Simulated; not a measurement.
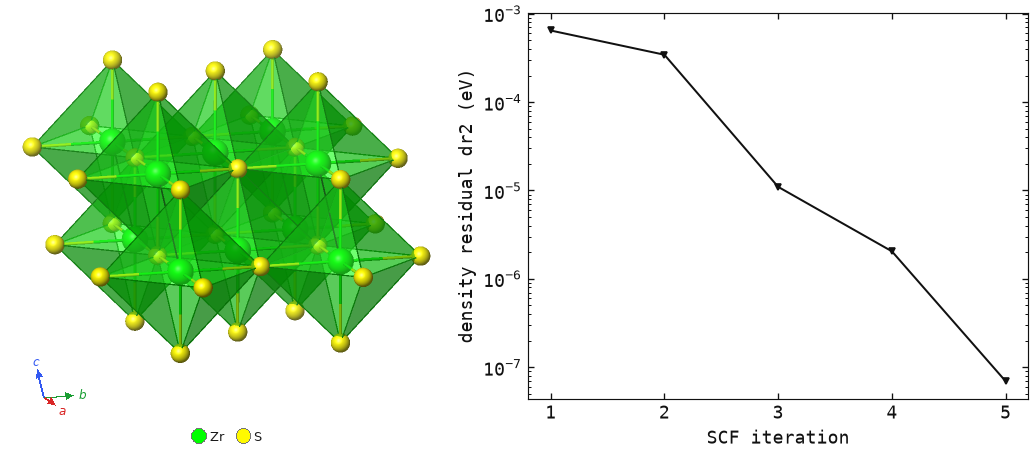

Beside the plot: the structure in its conventional cell.

The plot shows the SCF iterations of a calculation: density residual dr2. The starting density is a sum of atomic densities corrected by a trained network, so the first residual is already small.

ZrS (2 atoms in the cell), run with an electronic-structure code.

```
crystal:
  lattice:
    - [3.8926696037, -5.2868e-06, 0.0064155959]
    - [-5.2868e-06, 3.8926696037, 0.0064155959]
    - [-1.9422819586, -1.9422819586, 2.5707741472]
  atoms:
    - { symbol: Zr, position: [0.0, 0.0, 0.0] }
    - { symbol: S, position: [0.5, 0.5, 0.0] }
basis:
  ecutwfc: 420
kpoints:
  mp_grid: { grid: [9, 9, 14] }
hamiltonian:
  xc: pbe
scf:
  occupations: { method: methfessel_paxton, width: 1.0 }
  max_iter: 100
output:
  forces: true
  eigenvalues: true
  stress: true
```

Launched with:
```bash
dft run input.yaml --threads 4 --pin off --max-ram 10240MiB --backend cpu --events-out ev --progress --plain --runs-dir out
```

Question: Did the calculation converge?

Answer: The run converged; it took 5 iterations. The residual falls at every step.

Question: What is the residual at the start and at the end?

Answer: It starts near 6 × 10⁻⁴ and ends near 7 × 10⁻⁸ eV.

Question: Is anything amiss with this input?

Answer: The input holds a fault (a smearing of electronvolts). The SCF closed all the same, which doesn't make the results meaningful for the real system.

Run time: the run behind this (2 atoms in its input) took 1.8 s (wall time) on 4 threads of Intel Xeon 6975P-C (Granite Rapids), with a peak memory of 0.52 GiB. The host was shared, and the program was a development build.
